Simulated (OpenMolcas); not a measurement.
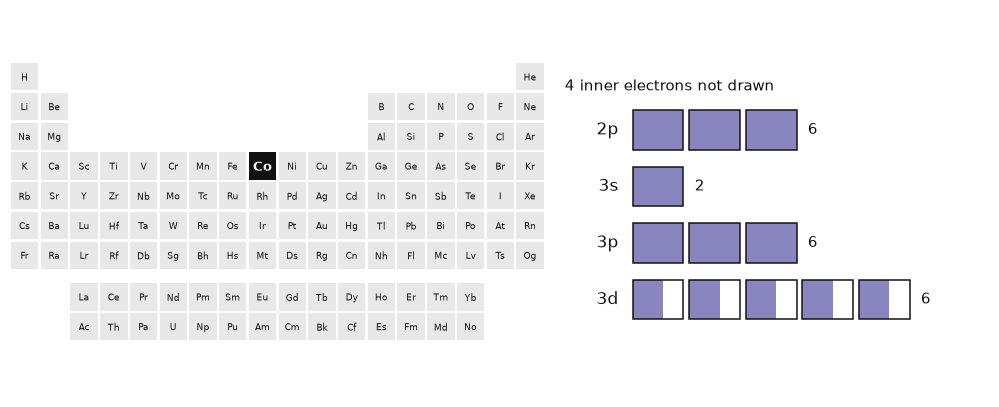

**Figure 1.** Left, the place of cobalt in the periodic table; right, the outer shells of the leading configuration of the lowest level: a box for each of the 2l + 1 orbitals, shaded by the share of the shell that is filled, with the electron count at the right.

# Multiconfigurational calculation for Co³⁺ (part 1 of 2)

Co³⁺, among 8 point charges of −1.5 e at 2.05 Å, cube (Oh), whose field is part of the energies. Computed at this level: state-averaged CASSCF, active space 6 electrons in the shell 3d, basis ANO-RCC-VDZP, DKH2 scalar Hamiltonian, spin-orbit coupling by RASSI with atomic mean-field integrals (OpenMolcas).

## Results in brief

| quantity | value |
| --- | --- |
| outcome | converged |
| energy of the lowest spin-free term | −1399.14542 hartree |
| energy of the lowest spin-orbit level | −1399.14661 hartree |
| largest spread among components of a term | 0.0 cm⁻¹ |
| hardware | 1 CPU thread, shared host |
| wall time | 24 s |

## Notes

Without dynamic correlation the splittings between terms come out too large, often by 20 to 50 %. Limits: orbital doublet at a regular site, Jahn-Teller distortion not allowed for; point charges lack covalency, field too small at true ligand charges; small active space favours high spin, ground spin may be wrong.

## Input file
```
&GATEWAY
Coord
1

Co 0.0 0.0 0.0
Basis=ANO-RCC-VDZP
Group=XYZ
NoMove
AngMom=0.0 0.0 0.0
AMFI
XField
4 Angstrom 0
1.183568 1.183568 1.183568 -1.500000
1.183568 1.183568 -1.183568 -1.500000
1.183568 -1.183568 1.183568 -1.500000
1.183568 -1.183568 -1.183568 -1.500000
&SEWARD
&RASSCF
FileOrb=start.orb
Symmetry=1
Spin=5
nActEl=6 0 0
Inactive=3 6
Ras2=5 0
CIRoot=5 5 1
SDav=5
CIMx=300
Iter=120 100
PrWF=0.3
OrbListing=Nothing
MaxOrb=0
>>> COPY $Project.JobIph JOB001
&RASSCF
FileOrb=start.orb
Symmetry=1
Spin=3
nActEl=6 0 0
Inactive=3 6
Ras2=5 0
CIRoot=45 45 1
SDav=45
CIMx=300
Iter=120 100
PrWF=0.3
OrbListing=Nothing
MaxOrb=0
>>> COPY $Project.JobIph JOB002
&RASSCF
FileOrb=start.orb
Symmetry=1
Spin=1
nActEl=6 0 0
Inactive=3 6
Ras2=5 0
CIRoot=50 50 1
SDav=50
CIMx=300
Iter=120 100
PrWF=0.3
OrbListing=Nothing
MaxOrb=0
>>> COPY $Project.JobIph JOB003
&RASSI
NrOfJobIphs=3 5 45 50
1 2 3 4 5
1 2 3 4 5 6 7 8 9 10 11 12 13 14 15 16 17 18 19 20 21 22 23 24 25 26 27
28 29 30 31 32 33 34 35 36 37 38 39 40 41 42 43 44 45
1 2 3 4 5 6 7 8 9 10 11 12 13 14 15 16 17 18 19 20 21 22 23 24 25 26 27
28 29 30 31 32 33 34 35 36 37 38 39 40 41 42 43 44 45 46 47 48 49 50
IphNames
JOB001
JOB002
JOB003
EJob
SpinOrbit
DIPRint=1.0
SOCoupling=1000.0
Subsets=2
Property=9
'ANGMOM' 1 'ANGMOM' 2 'ANGMOM' 3 'MLTPL  1' 1 'MLTPL  1' 2 'MLTPL  1' 3
'AMFI' 1 'AMFI' 2 'AMFI' 3
SOProperty=3
'ANGMOM' 1 'ANGMOM' 2 'ANGMOM' 3
```

The file start.orb holds starting orbitals from an earlier step. A driver script formed the levels outside the program, from RASSI's spin-orbit matrix and the active-space energies, averaged over the components of each term or state.

## Output (extracts)
```
--- SEWARD ---
Basis set label: CO.ANO-RCC...5S4P2D1F.

      Electronic valence basis set:
      ------------------
      Associated Effective Charge  27.000000 au
      Associated Actual Charge     27.000000 au
      Nuclear Model: Point charge

      Shell  nPrim  nBasis  Cartesian Spherical Contaminant
         s      21       5        X
         p      15       4        X
         d      10       2                 X
         f       6       1                 X
                  Relativistic Douglas-Kroll-Hess integrals:
                    - DKH order of Hamiltonian: 2
                    - DKH order of Properties : 0
                  Atomic mean-field integrals
--- RASSCF ---
Wave function specifications:
      -----------------------------

      Number of closed shell electrons          18
      Number of electrons in active shells       6
      Max number of holes in RAS1 space          0
      Max nr of electrons in RAS3 space          0
      Number of inactive orbitals                9
      Number of active orbitals                  5
      Number of secondary orbitals              20
      Spin quantum number                      2.0
      State symmetry                             1
Orbital specifications:
      -----------------------

      Symmetry species                           1   2
                                                ag  au
      Frozen orbitals                            0   0
      Inactive orbitals                          3   6
      Active orbitals                            5   0
      RAS1 orbitals                              0   0
      RAS2 orbitals                              5   0
      RAS3 orbitals                              0   0
      Secondary orbitals                         7  13
      Deleted orbitals                           0   0
      Number of basis functions                 15  19
      Number of CSFs                             5
      Number of root(s) required                 5
      Iter CI   SX   CI       RASSCF       Energy    max ROT     max BLB   max BLB  Level Ln srch  Step   QN
          iter iter root      energy       change     param      element    value   shift minimum  type update
 Nr of preliminary CI iterations:   1
      Total energies have been shifted. Add                -1000.00 au
        1   1    6    0  -398.80634829    0.00E+00  -1.60E-01*   4  11 1  4.84E-01*  0.20   0.00    SX    NO
        2   1    5    0  -399.09938521   -2.93E-01*  4.26E-02    4  10 2  3.19E-01*  0.65   0.00    SX    NO
        3   1    5    0  -399.13490634   -3.55E-02* -1.86E-02    5  11 2 -6.51E-02*  0.49   0.00    SX    NO
        4   1    5    0  -399.13839015   -3.48E-03*  6.68E-03    6  12 2  3.67E-02*  0.54   0.00    SX    NO
        5   1    5    0  -399.13896575   -5.76E-04* -1.94E-03    4  10 2 -1.19E-02*  0.52   0.72    QN   YES
        6   1    4    0  -399.13906529   -9.95E-05* -9.98E-05    6  12 2  3.11E-04*  0.53   1.01    QN   YES
        7   1    3    0  -399.13906545   -1.61E-07* -3.59E-05    5  11 2  9.90E-05   0.53   1.37    QN   YES
        8   1    3    0  -399.13906546   -1.39E-08*  2.83E-06    6  13 1 -7.24E-06   0.53   1.01    QN   YES
        9   1    3    0  -399.13906546   -6.48E-11   1.28E-06    8  15 1 -2.22E-06   0.53   1.55    QN   YES
      Convergence after  9 iterations
       10   1    3    0  -399.13906546   -9.55E-12   1.28E-06    6   9 2  7.46E-08   0.53   1.55    QN   YES
      Natural orbitals and occupation numbers for root  1
      sym 1:   1.000000   1.000000   2.000000   1.000000   1.000000
      Natural orbitals and occupation numbers for root  2
      sym 1:   1.000000   1.000000   1.000000   1.000000   2.000000
      Natural orbitals and occupation numbers for root  3
      sym 1:   1.000000   2.000000   1.000000   1.000000   1.000000
::    RASSCF root number  1 Total energy:  -1399.14541714
::    RASSCF root number  2 Total energy:  -1399.14541714
::    RASSCF root number  3 Total energy:  -1399.13483101
::    RASSCF root number  4 Total energy:  -1399.13483101
::    RASSCF root number  5 Total energy:  -1399.13483101
--- RASSCF ---
Wave function specifications:
      -----------------------------

      Number of closed shell electrons          18
      Number of electrons in active shells       6
      Max number of holes in RAS1 space          0
      Max nr of electrons in RAS3 space          0
      Number of inactive orbitals                9
      Number of active orbitals                  5
      Number of secondary orbitals              20
      Spin quantum number                      1.0
      State symmetry                             1
Orbital specifications:
      -----------------------

      Symmetry species                           1   2
                                                ag  au
      Frozen orbitals                            0   0
      Inactive orbitals                          3   6
      Active orbitals                            5   0
      RAS1 orbitals                              0   0
      RAS2 orbitals                              5   0
      RAS3 orbitals                              0   0
      Secondary orbitals                         7  13
      Deleted orbitals                           0   0
      Number of basis functions                 15  19
      Number of CSFs                            45
      Number of root(s) required                45
      Iter CI   SX   CI       RASSCF       Energy    max ROT     max BLB   max BLB  Level Ln srch  Step   QN
          iter iter root      energy       change     param      element    value   shift minimum  type update
 Nr of preliminary CI iterations:   1
      Total energies have been shifted. Add                -1000.00 au
        1   1    3    0  -398.95982755    0.00E+00  -7.96E-03    7  14 1 -2.15E-02*  0.53   0.00    SX    NO
        2   1    5    0  -398.96054916   -7.22E-04*  1.31E-03    4  10 2 -1.64E-02*  0.51   0.00    SX    NO
        3   1    4    0  -398.96062650   -7.73E-05* -9.96E-04    7  14 1 -2.69E-03*  0.51   0.00    SX    NO
        4   1    4    0  -398.96063673   -1.02E-05*  2.84E-04    4  10 2 -2.04E-03*  0.51   0.00    SX    NO
        5   1    4    0  -398.96063823   -1.50E-06* -1.02E-04    4  10 2  5.64E-04*  0.51   0.73    QN   YES
        6   1    3    0  -398.96063850   -2.77E-07*  7.11E-06    4  10 2 -3.55E-05   0.51   1.02    QN   YES
        7   1    3    0  -398.96063850   -1.70E-09   1.79E-06    4  10 2 -1.10E-05   0.51   1.28    QN   YES
      Convergence after  7 iterations
        8   1    3    0  -398.96063850   -9.35E-11   1.79E-06    7  14 1  2.11E-07   0.51   1.28    QN   YES
      Natural orbitals and occupation numbers for root  1
      sym 1:   1.007261   1.009852   1.647895   0.568652   1.766340
      Natural orbitals and occupation numbers for root  2
      sym 1:   0.566355   1.013196   1.751847   1.004304   1.664298
      Natural orbitals and occupation numbers for root  3
      sym 1:   1.010936   0.565430   1.742556   1.006525   1.674552
::    RASSCF root number  1 Total energy:  -1399.03022415
::    RASSCF root number  2 Total energy:  -1399.03022415
::    RASSCF root number  3 Total energy:  -1399.03022415
::    RASSCF root number  4 Total energy:  -1399.02704702
::    RASSCF root number  5 Total energy:  -1399.02704702
::    RASSCF root number  6 Total energy:  -1399.02156996
::    RASSCF root number  7 Total energy:  -1399.02156996
::    RASSCF root number  8 Total energy:  -1399.02156996
::    RASSCF root number  9 Total energy:  -1399.02004041
::    RASSCF root number 10 Total energy:  -1399.02004041
::    RASSCF root number 11 Total energy:  -1399.02004041
::    RASSCF root number 12 Total energy:  -1399.01171630
::    RASSCF root number 13 Total energy:  -1399.01171630
::    RASSCF root number 14 Total energy:  -1399.01171630
::    RASSCF root number 15 Total energy:  -1399.00883002
::    RASSCF root number 16 Total energy:  -1399.00539162
::    RASSCF root number 17 Total energy:  -1399.00539162
::    RASSCF root number 18 Total energy:  -1399.00539162
::    RASSCF root number 19 Total energy:  -1398.99870492
::    RASSCF root number 20 Total energy:  -1398.99870492
::    RASSCF root number 21 Total energy:  -1398.99870492
::    RASSCF root number 22 Total energy:  -1398.99746893
::    RASSCF root number 23 Total energy:  -1398.99316956
::    RASSCF root number 24 Total energy:  -1398.99316956
::    RASSCF root number 25 Total energy:  -1398.99316956
::    RASSCF root number 26 Total energy:  -1398.99300317
::    RASSCF root number 27 Total energy:  -1398.99300317
::    RASSCF root number 28 Total energy:  -1398.98689765
::    RASSCF root number 29 Total energy:  -1398.98689765
::    RASSCF root number 30 Total energy:  -1398.98689765
--- RASSCF ---
Wave function specifications:
      -----------------------------

      Number of closed shell electrons          18
      Number of electrons in active shells       6
      Max number of holes in RAS1 space          0
      Max nr of electrons in RAS3 space          0
      Number of inactive orbitals                9
      Number of active orbitals                  5
      Number of secondary orbitals              20
      Spin quantum number                      0.0
      State symmetry                             1
Orbital specifications:
      -----------------------

      Symmetry species                           1   2
                                                ag  au
      Frozen orbitals                            0   0
      Inactive orbitals                          3   6
      Active orbitals                            5   0
      RAS1 orbitals                              0   0
      RAS2 orbitals                              5   0
      RAS3 orbitals                              0   0
      Secondary orbitals                         7  13
      Deleted orbitals                           0   0
      Number of basis functions                 15  19
      Number of CSFs                            50
      Number of root(s) required                50
      Iter CI   SX   CI       RASSCF       Energy    max ROT     max BLB   max BLB  Level Ln srch  Step   QN
          iter iter root      energy       change     param      element    value   shift minimum  type update
 Nr of preliminary CI iterations:   1
      Total energies have been shifted. Add                -1000.00 au
        1   1    3    0  -398.87182989    0.00E+00   3.62E-03    5  12 1 -9.77E-03*  0.51   0.00    SX    NO
        2   1    5    0  -398.87200878   -1.79E-04*  6.62E-04    4  10 2 -8.25E-03*  0.50   0.00    SX    NO
        3   1    4    0  -398.87202858   -1.98E-05*  4.68E-04    4  10 2  1.35E-03*  0.50   0.00    SX    NO
        4   1    4    0  -398.87203130   -2.72E-06*  1.39E-04    4  10 2 -1.06E-03*  0.50   0.00    SX    NO
        5   1    4    0  -398.87203171   -4.15E-07*  4.96E-05    4  10 2  3.09E-04*  0.50   0.72    QN   YES
        6   1    3    0  -398.87203179   -8.04E-08*  2.89E-06    4  10 2 -1.78E-05   0.50   1.02    QN   YES
        7   1    3    0  -398.87203179   -3.98E-10   7.40E-07    4  10 2 -5.38E-06   0.50   1.29    QN   YES
      Convergence after  7 iterations
        8   1    3    0  -398.87203179   -2.14E-11   7.40E-07    5  12 1  6.89E-08   0.50   1.29    QN   YES
      Natural orbitals and occupation numbers for root  1
      sym 1:   1.110548   0.684692   1.611378   1.723058   0.870324
      Natural orbitals and occupation numbers for root  2
      sym 1:   0.666494   1.092351   1.723058   1.611378   0.906719
      Natural orbitals and occupation numbers for root  3
      sym 1:   0.939125   0.574209   1.503891   1.913096   1.069678
::    RASSCF root number  1 Total energy:  -1398.97242458
::    RASSCF root number  2 Total energy:  -1398.97242458
::    RASSCF root number  3 Total energy:  -1398.97191907
::    RASSCF root number  4 Total energy:  -1398.97191907
::    RASSCF root number  5 Total energy:  -1398.97191907
::    RASSCF root number  6 Total energy:  -1398.96864598
::    RASSCF root number  7 Total energy:  -1398.96427138
::    RASSCF root number  8 Total energy:  -1398.96427138
::    RASSCF root number  9 Total energy:  -1398.96427138
::    RASSCF root number 10 Total energy:  -1398.96397018
::    RASSCF root number 11 Total energy:  -1398.96352015
::    RASSCF root number 12 Total energy:  -1398.96352015
::    RASSCF root number 13 Total energy:  -1398.96352015
::    RASSCF root number 14 Total energy:  -1398.95885485
::    RASSCF root number 15 Total energy:  -1398.95885485
::    RASSCF root number 16 Total energy:  -1398.95885485
::    RASSCF root number 17 Total energy:  -1398.95352932
::    RASSCF root number 18 Total energy:  -1398.95352932
::    RASSCF root number 19 Total energy:  -1398.94796582
::    RASSCF root number 20 Total energy:  -1398.94796582
::    RASSCF root number 21 Total energy:  -1398.94796582
::    RASSCF root number 22 Total energy:  -1398.94504274
::    RASSCF root number 23 Total energy:  -1398.92208804
::    RASSCF root number 24 Total energy:  -1398.91536580
::    RASSCF root number 25 Total energy:  -1398.91536580
::    RASSCF root number 26 Total energy:  -1398.90602225
::    RASSCF root number 27 Total energy:  -1398.90602225
::    RASSCF root number 28 Total energy:  -1398.90602225
::    RASSCF root number 29 Total energy:  -1398.87415759
::    RASSCF root number 30 Total energy:  -1398.87415759
```

(Continued in part 2.)
